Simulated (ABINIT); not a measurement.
# Raman lines of ZrS₂

ZrS₂, trigonal, space group P3̄m1 (No. 164); a = 3.596 Å and c = 5.652 Å. Zone-centre modes computed with LDA in ABINIT, at the computed lattice constants. Each line is drawn with a width of 8 cm⁻¹, chosen for the plot; the lines are those of transverse modes.

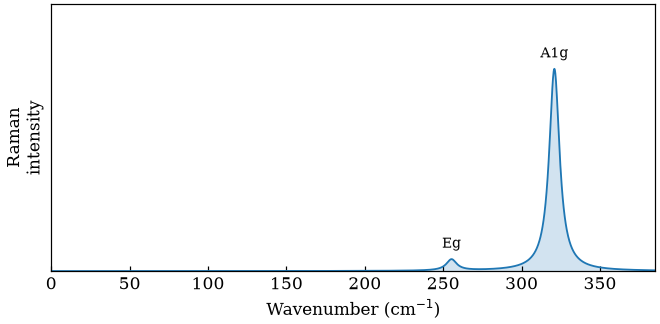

Of the 9 modes at the zone centre three are acoustic. The other 6 lie at four frequencies. In the Raman spectrum the A1g mode at 320.9 cm⁻¹ stands out.

| frequency (cm⁻¹) | modes | symmetry | Raman (strongest = 100) |
| --- | --- | --- | --- |
| 164.0 | 2 | Eu | 0 |
| 255.3 | 2 | Eg | 5.6 |
| 320.9 | 1 | A1g | 100 |
| 326.2 | 1 | A2u | 0 |

Measured cost of this study's runs, whether or not they are used above (ABINIT, LDA, ZrS2, 3 atoms, k-mesh 9×9×4, cutoff 29 Ha), on shared hosts:

| run | hardware | wall time |
| --- | --- | --- |
| single point | 16 MPI ranks of Arm Neoverse V2 | 9.9 s |
| zone-centre linear response | 16 MPI ranks of Arm Neoverse V2 | 4.4 min |
| zone-centre analysis | 1 thread of Arm Neoverse V2 | 0.64 s |

Each time is that of one step. Some steps read the files of earlier runs, which need not all be listed here.
